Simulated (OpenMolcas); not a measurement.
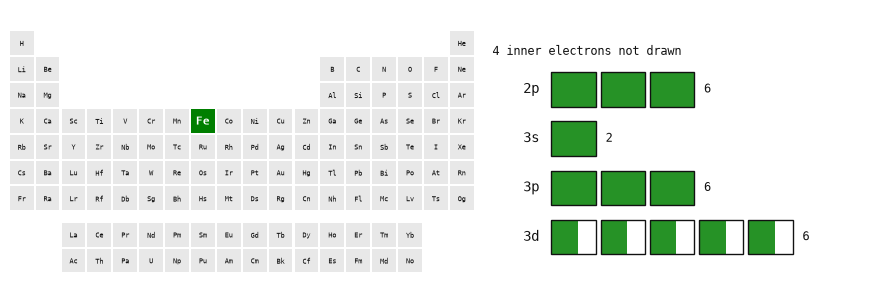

Left, the place of iron in the periodic table; right, the outer shells of the leading configuration of the lowest level: a box for each of the 2l + 1 orbitals, shaded by the share of the shell that is filled, with the electron count at the right.

**Multiconfigurational calculation: Fe²⁺ (part 1 of 2)**

System: Fe²⁺, among 6 point charges of −2 e at 1.53 Å, trigonal antiprism (D3d), axial distortion 0.93, whose field is part of the energies.
Method: state-averaged CASSCF, active space 6 electrons in the shell 3d, basis ANO-RCC-VDZP, DKH2 scalar Hamiltonian, spin-orbit coupling by RASSI with atomic mean-field integrals (OpenMolcas).

**The program's output (extracts)**
```
--- SEWARD ---
Basis set label: FE.ANO-RCC...5S4P2D1F.

      Electronic valence basis set:
      ------------------
      Associated Effective Charge  26.000000 au
      Associated Actual Charge     26.000000 au
      Nuclear Model: Point charge

      Shell  nPrim  nBasis  Cartesian Spherical Contaminant
         s      21       5        X
         p      15       4        X
         d      10       2                 X
         f       6       1                 X
                  Relativistic Douglas-Kroll-Hess integrals:
                    - DKH order of Hamiltonian: 2
                    - DKH order of Properties : 0
                  Atomic mean-field integrals
--- RASSCF ---
Wave function specifications:
      -----------------------------

      Number of closed shell electrons          18
      Number of electrons in active shells       6
      Max number of holes in RAS1 space          0
      Max nr of electrons in RAS3 space          0
      Number of inactive orbitals                9
      Number of active orbitals                  5
      Number of secondary orbitals              20
      Spin quantum number                      2.0
      State symmetry                             1
Orbital specifications:
      -----------------------

      Symmetry species                           1   2
                                                ag  au
      Frozen orbitals                            0   0
      Inactive orbitals                          3   6
      Active orbitals                            5   0
      RAS1 orbitals                              0   0
      RAS2 orbitals                              5   0
      RAS3 orbitals                              0   0
      Secondary orbitals                         7  13
      Deleted orbitals                           0   0
      Number of basis functions                 15  19
      Number of CSFs                             5
      Number of root(s) required                 5
      Iter CI   SX   CI       RASSCF       Energy    max ROT     max BLB   max BLB  Level Ln srch  Step   QN
          iter iter root      energy       change     param      element    value   shift minimum  type update
 Nr of preliminary CI iterations:   1
      Total energies have been shifted. Add                -1000.00 au
        1   1    7    0  -278.86562687    0.00E+00  -8.86E-02    6  12 2 -1.40E-01*  0.00   0.00    SX    NO
        2   1    8    0  -278.89794518   -3.23E-02* -7.35E-02    5  11 2  1.06E-01*  0.00   0.00    SX    NO
        3   1    7    0  -278.89682378    1.12E-03* -6.57E-02    6  12 2 -1.29E-01*  0.00   0.00    SX    NO
        4   1    7    0  -278.89604730    7.76E-04* -7.47E-02    5  11 2  1.34E-01*  0.00   0.00    SX    NO
        5   1    7    0  -278.89091794    5.13E-03*  4.47E-02    4  10 2 -1.48E-01*  0.00   0.47    SX   YES
        6   1    7    0  -278.91255270   -2.16E-02* -5.92E-03    5  11 2  2.54E-02*  0.00   0.87    QN   YES
        7   1    6    0  -278.91301518   -4.62E-04*  7.44E-04    6  13 1  1.60E-03*  0.00   0.92    QN   YES
        8   1    5    0  -278.91302036   -5.18E-06*  7.81E-05    5  11 2  2.04E-04*  0.00   1.06    QN   YES
        9   1    4    0  -278.91302040   -4.45E-08*  1.25E-05    5  11 2  3.20E-05   0.00   1.10    QN   YES
       10   1    3    0  -278.91302041   -7.61E-10   2.47E-06    5  12 1 -2.21E-06   0.00   1.07    QN   YES
      Convergence after 10 iterations
       11   1    3    0  -278.91302041   -1.71E-11   2.47E-06    5  11 2 -6.23E-07   0.00   1.07    QN   YES
      Natural orbitals and occupation numbers for root  1
      sym 1:   1.000000   1.000000   1.000000   1.000000   2.000000
      Natural orbitals and occupation numbers for root  2
      sym 1:   1.000000   2.000000   1.000000   1.000000   1.000000
      Natural orbitals and occupation numbers for root  3
      sym 1:   1.000000   1.000000   2.000000   1.000000   1.000000
::    RASSCF root number  1 Total energy:  -1278.96372357
::    RASSCF root number  2 Total energy:  -1278.96372355
::    RASSCF root number  3 Total energy:  -1278.92854470
::    RASSCF root number  4 Total energy:  -1278.85455511
::    RASSCF root number  5 Total energy:  -1278.85455510
--- RASSCF ---
Wave function specifications:
      -----------------------------

      Number of closed shell electrons          18
      Number of electrons in active shells       6
      Max number of holes in RAS1 space          0
      Max nr of electrons in RAS3 space          0
      Number of inactive orbitals                9
      Number of active orbitals                  5
      Number of secondary orbitals              20
      Spin quantum number                      1.0
      State symmetry                             1
Orbital specifications:
      -----------------------

      Symmetry species                           1   2
                                                ag  au
      Frozen orbitals                            0   0
      Inactive orbitals                          3   6
      Active orbitals                            5   0
      RAS1 orbitals                              0   0
      RAS2 orbitals                              5   0
      RAS3 orbitals                              0   0
      Secondary orbitals                         7  13
      Deleted orbitals                           0   0
      Number of basis functions                 15  19
      Number of CSFs                            45
      Number of root(s) required                45
      Iter CI   SX   CI       RASSCF       Energy    max ROT     max BLB   max BLB  Level Ln srch  Step   QN
          iter iter root      energy       change     param      element    value   shift minimum  type update
 Nr of preliminary CI iterations:   1
      Total energies have been shifted. Add                -1000.00 au
        1   1    6    0  -278.76311705    0.00E+00  -1.09E-02    4  14 1  1.51E-02*  0.00   0.00    SX    NO
        2   1    7    0  -278.76331176   -1.95E-04* -1.06E-02    4  11 2 -2.90E-02*  0.00   0.00    SX    NO
        3   1    7    0  -278.76313641    1.75E-04*  1.25E-02    4  11 2  2.85E-02*  0.00   0.00    SX    NO
        4   1    7    0  -278.76285033    2.86E-04* -1.42E-02    4  11 2 -3.35E-02*  0.00   0.00    SX    NO
        5   1    7    0  -278.76254546    3.05E-04* -1.07E-02    4  11 2  3.79E-02*  0.00   0.47    SX   YES
        6   1    7    0  -278.76372944   -1.18E-03*  3.05E-03    4  11 2 -1.56E-02*  0.00   0.71    QN   YES
        7   1    6    0  -278.76397986   -2.50E-04*  1.22E-04    6  12 2 -4.32E-04*  0.00   1.04    QN   YES
        8   1    4    0  -278.76398016   -3.04E-07* -1.81E-06    4  11 2  2.09E-05   0.00   0.99    QN   YES
        9   1    3    0  -278.76398016   -1.99E-10  -5.39E-07    5  10 2  3.12E-06   0.00   1.22    QN   YES
      Convergence after  9 iterations
       10   1    3    0  -278.76398016   -6.59E-12  -5.39E-07    6  12 2 -6.38E-08   0.00   1.22    QN   YES
      Natural orbitals and occupation numbers for root  1
      sym 1:   0.852190   1.808695   1.174469   0.206117   1.958530
      Natural orbitals and occupation numbers for root  2
      sym 1:   0.207121   1.805157   1.962273   0.851360   1.174089
      Natural orbitals and occupation numbers for root  3
      sym 1:   0.533273   1.490929   1.490929   0.533273   1.951596
::    RASSCF root number  1 Total energy:  -1278.90918283
::    RASSCF root number  2 Total energy:  -1278.90918282
::    RASSCF root number  3 Total energy:  -1278.89704493
::    RASSCF root number  4 Total energy:  -1278.88226312
::    RASSCF root number  5 Total energy:  -1278.87857213
::    RASSCF root number  6 Total energy:  -1278.87857211
::    RASSCF root number  7 Total energy:  -1278.86370497
::    RASSCF root number  8 Total energy:  -1278.84873986
::    RASSCF root number  9 Total energy:  -1278.84873984
::    RASSCF root number 10 Total energy:  -1278.84738650
::    RASSCF root number 11 Total energy:  -1278.84738649
::    RASSCF root number 12 Total energy:  -1278.83283145
::    RASSCF root number 13 Total energy:  -1278.83038875
::    RASSCF root number 14 Total energy:  -1278.83038874
::    RASSCF root number 15 Total energy:  -1278.82602682
::    RASSCF root number 16 Total energy:  -1278.81601483
::    RASSCF root number 17 Total energy:  -1278.81601482
::    RASSCF root number 18 Total energy:  -1278.79863291
::    RASSCF root number 19 Total energy:  -1278.79863291
::    RASSCF root number 20 Total energy:  -1278.79486031
::    RASSCF root number 21 Total energy:  -1278.78755470
::    RASSCF root number 22 Total energy:  -1278.77356754
::    RASSCF root number 23 Total energy:  -1278.77356753
::    RASSCF root number 24 Total energy:  -1278.76881681
::    RASSCF root number 25 Total energy:  -1278.75915568
::    RASSCF root number 26 Total energy:  -1278.75915566
::    RASSCF root number 27 Total energy:  -1278.75128361
::    RASSCF root number 28 Total energy:  -1278.74259719
::    RASSCF root number 29 Total energy:  -1278.73649256
::    RASSCF root number 30 Total energy:  -1278.73649255
--- RASSCF ---
Wave function specifications:
      -----------------------------

      Number of closed shell electrons          18
      Number of electrons in active shells       6
      Max number of holes in RAS1 space          0
      Max nr of electrons in RAS3 space          0
      Number of inactive orbitals                9
      Number of active orbitals                  5
      Number of secondary orbitals              20
      Spin quantum number                      0.0
      State symmetry                             1
Orbital specifications:
      -----------------------

      Symmetry species                           1   2
                                                ag  au
      Frozen orbitals                            0   0
      Inactive orbitals                          3   6
      Active orbitals                            5   0
      RAS1 orbitals                              0   0
      RAS2 orbitals                              5   0
      RAS3 orbitals                              0   0
      Secondary orbitals                         7  13
      Deleted orbitals                           0   0
      Number of basis functions                 15  19
      Number of CSFs                            50
      Number of root(s) required                50
      Iter CI   SX   CI       RASSCF       Energy    max ROT     max BLB   max BLB  Level Ln srch  Step   QN
          iter iter root      energy       change     param      element    value   shift minimum  type update
 Nr of preliminary CI iterations:   1
      Total energies have been shifted. Add                -1000.00 au
        1   1    6    0  -278.68989011    0.00E+00  -5.88E-03    4  14 1  8.65E-03*  0.00   0.00    SX    NO
        2   1    7    0  -278.68993771   -4.76E-05*  6.16E-03    4  11 2 -1.44E-02*  0.00   0.00    SX    NO
        3   1    7    0  -278.68988795    4.98E-05*  7.01E-03    5  10 2  1.43E-02*  0.00   0.00    SX    NO
        4   1    7    0  -278.68981265    7.53E-05*  8.12E-03    5  10 2 -1.70E-02*  0.00   0.00    SX    NO
        5   1    7    0  -278.68972102    9.16E-05* -6.35E-03    5  10 2  1.95E-02*  0.00   0.47    SX   YES
        6   1    6    0  -278.69002137   -3.00E-04*  1.98E-03    5  10 2 -8.97E-03*  0.00   0.68    QN   YES
        7   1    5    0  -278.69010391   -8.25E-05*  4.41E-05    6  12 2 -1.43E-04*  0.00   1.02    QN   YES
        8   1    3    0  -278.69010394   -3.16E-08* -7.43E-07    4  11 2  5.60E-06   0.00   1.00    QN   YES
        9   1    2    0  -278.69010394   -1.77E-11  -1.85E-07    4  11 2  9.08E-07   0.00   1.18    QN   YES
      Convergence after  9 iterations
       10   1    2    0  -278.69010394    1.82E-12  -1.85E-07    5  10 2 -6.94E-08   0.00   1.18    QN   YES
      Natural orbitals and occupation numbers for root  1
      sym 1:   0.050784   1.967016   1.967016   0.050784   1.964402
      Natural orbitals and occupation numbers for root  2
      sym 1:   0.819661   1.976007   1.184724   0.223858   1.795752
      Natural orbitals and occupation numbers for root  3
      sym 1:   0.819474   1.789837   1.980801   0.224146   1.185742
::    RASSCF root number  1 Total energy:  -1278.90630434
::    RASSCF root number  2 Total energy:  -1278.86545076
::    RASSCF root number  3 Total energy:  -1278.86545075
::    RASSCF root number  4 Total energy:  -1278.85326003
::    RASSCF root number  5 Total energy:  -1278.82041907
::    RASSCF root number  6 Total energy:  -1278.81657855
::    RASSCF root number  7 Total energy:  -1278.81657855
::    RASSCF root number  8 Total energy:  -1278.79772136
::    RASSCF root number  9 Total energy:  -1278.79674351
::    RASSCF root number 10 Total energy:  -1278.79674350
::    RASSCF root number 11 Total energy:  -1278.79052839
::    RASSCF root number 12 Total energy:  -1278.79052839
::    RASSCF root number 13 Total energy:  -1278.76888138
::    RASSCF root number 14 Total energy:  -1278.76402611
::    RASSCF root number 15 Total energy:  -1278.76402611
::    RASSCF root number 16 Total energy:  -1278.76153041
::    RASSCF root number 17 Total energy:  -1278.75674279
::    RASSCF root number 18 Total energy:  -1278.75674279
::    RASSCF root number 19 Total energy:  -1278.75458888
::    RASSCF root number 20 Total energy:  -1278.73498762
::    RASSCF root number 21 Total energy:  -1278.72757443
::    RASSCF root number 22 Total energy:  -1278.72371262
::    RASSCF root number 23 Total energy:  -1278.72371261
::    RASSCF root number 24 Total energy:  -1278.71170627
::    RASSCF root number 25 Total energy:  -1278.71170626
::    RASSCF root number 26 Total energy:  -1278.70734398
::    RASSCF root number 27 Total energy:  -1278.69214590
::    RASSCF root number 28 Total energy:  -1278.69214589
::    RASSCF root number 29 Total energy:  -1278.69007924
::    RASSCF root number 30 Total energy:  -1278.68065763
--- RASSI ---
SPIN-FREE ENERGIES:
  (Shifted by EMIN (a.u.) =      -1278.9637235654)

 SF State       Relative EMIN(au)   Rel lowest level(eV)    D:o, cm**(-1)      L_eff

     1             0.0000000000        0.0000000000              0.0000         2.0
     2             0.0000000167        0.0000004550              0.0037         2.0
     3             0.0351788631        0.9572656306           7720.8680         2.0
     6             0.0545407367        1.4841290513          11970.3081         3.7
     7             0.0545407439        1.4841292485          11970.3097         3.7
    51             0.0574192267        1.5624567558          12602.0636         4.6
     8             0.0666786322        1.8144180156          14634.2682         4.0
     9             0.0814604436        2.2166515949          17878.5008         4.3
    10             0.0851514384        2.3170886800          18688.5806         4.0
    11             0.0851514506        2.3170890123          18688.5832         4.0
    52             0.0982728060        2.6741392810          21568.3879         5.3
    53             0.0982728137        2.6741394922          21568.3896         5.3
    12             0.1000186004        2.7216447676          21951.5455         4.2
     4             0.1091684530        2.9706249410          23959.7060         2.0
     5             0.1091684680        2.9706253476          23959.7093         2.0
    54             0.1104635395        3.0058660388          24243.9446         5.0
    13             0.1149837074        3.1288660746          25236.0068         4.3
    14             0.1149837234        3.1288665099          25236.0103         4.3
    15             0.1163370610        3.1656927012          25533.0336         4.2
    16             0.1163370710        3.1656929745          25533.0358         4.2
    17             0.1308921127        3.5617558344          28727.4982         2.9
    18             0.1333348117        3.6282250607          29263.6086         3.9
    19             0.1333348234        3.6282253792          29263.6112         3.9
    20             0.1376967460        3.7469193391          30220.9426         4.1
    55             0.1433044949        3.8995139617          31451.7012         4.9
    56             0.1471450150        4.0040198370          32294.5979         5.7
    57             0.1471450150        4.0040198370          32294.5979         5.7
    21             0.1477087351        4.0193594414          32418.3202         3.6
    22             0.1477087413        4.0193596103          32418.3215         3.6
    23             0.1650906562        4.4923456102          36233.2109         3.2
    24             0.1650906603        4.4923457242          36233.2118         3.2
    58             0.1660022025        4.5171500510          36433.2722         4.1
    59             0.1669800533        4.5437587269          36647.8857         4.2
    60             0.1669800612        4.5437589415          36647.8874         4.2
    25             0.1688632558        4.5950032773          37061.2008         2.9
    61             0.1731951747        4.7128807945          38011.9471         3.7
    62             0.1731951802        4.7128809454          38011.9483         3.7
    26             0.1761688642        4.7937990077          38664.5965         2.9
    27             0.1901560236        5.1744090055          41734.4232         4.0
    28             0.1901560350        5.1744093167          41734.4257         4.0
Eigenvalues of complex Hamiltonian:
   -----------------------------------
  (Shifted by EMIN (a.u.) =      -1278.9637235654)

 SO State       Relative EMIN(au)   Rel lowest level(eV)    D:o, cm**(-1)     J-value
```

(Continued in part 2.) Outcome of the run: converged.

The OpenMolcas run behind this took 23 s (wall time) on one thread of Arm Neoverse V1. Launch command: `OMP_NUM_THREADS=1 MOLCAS_MEM=1689 MOLCAS_PROJECT=a pymolcas a.inp > a.log`. The host was shared with other jobs, which can slow a run.
